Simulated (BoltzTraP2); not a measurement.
# WS₂: Seebeck coefficient across the gap

Tungstenite (WS₂), trigonal, space group R3m (No. 160), a = 3.131 Å and c = 17.899 Å. Bands from the unnamed code with LDA, interpolated and summed by BoltzTraP2 with a constant relaxation time.

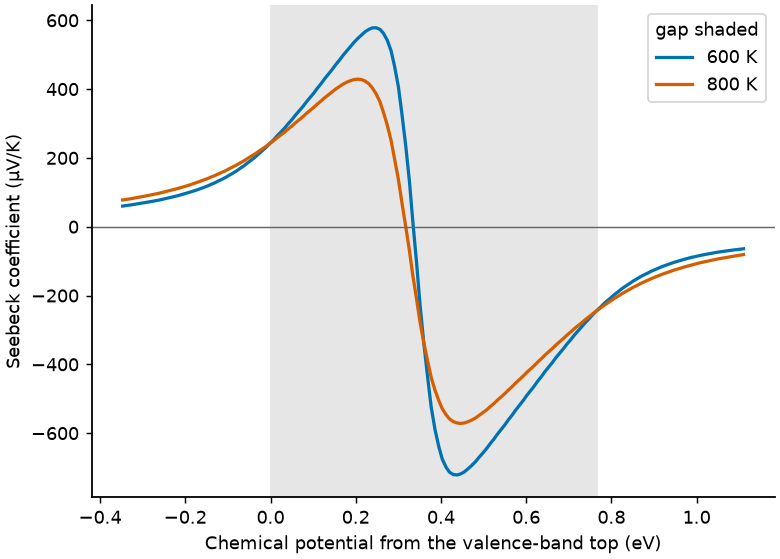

At 600 K S reaches 578 µV/K on the hole side of the gap and −722 µV/K on the electron side. It passes through zero at 0.34 eV, where the parts of holes and electrons cancel. The rule of Goldsmid and Sharp, E_g ≈ 2e|S|T at the largest |S|, gives 0.87 eV; the gap of these bands is 0.77 eV. The rule is rough where one side conducts better than the other, as here. LDA tends to make gaps too small, and the peaks with them. Spin–orbit coupling is left out; it would split the bands at the edges, which can change the curves for holes most. WS₂ usually takes another structure.

Unless a measurement is named, the values are calculated.

Wall times in the study that this comes from, which may hold more runs than are used here (LDA+D4, WS2, 3 atoms), all on 2 threads of AMD EPYC 9R45 (Zen 5), shared host:

| program | run | k-mesh | cutoff | dense mesh | wall time |
| --- | --- | --- | --- | --- | --- |
| unnamed code | SCF | 12×12×12 | 420 eV | – | 2.4 s |
| unnamed code | SCF, dense-mesh levels and bands, from a saved state | 12×12×12 | 420 eV | 18×18×18 | 8 s |
| BoltzTraP2 | BoltzTraP2 interpolation and integration | – | – | 18×18×18 | 3.6 s |
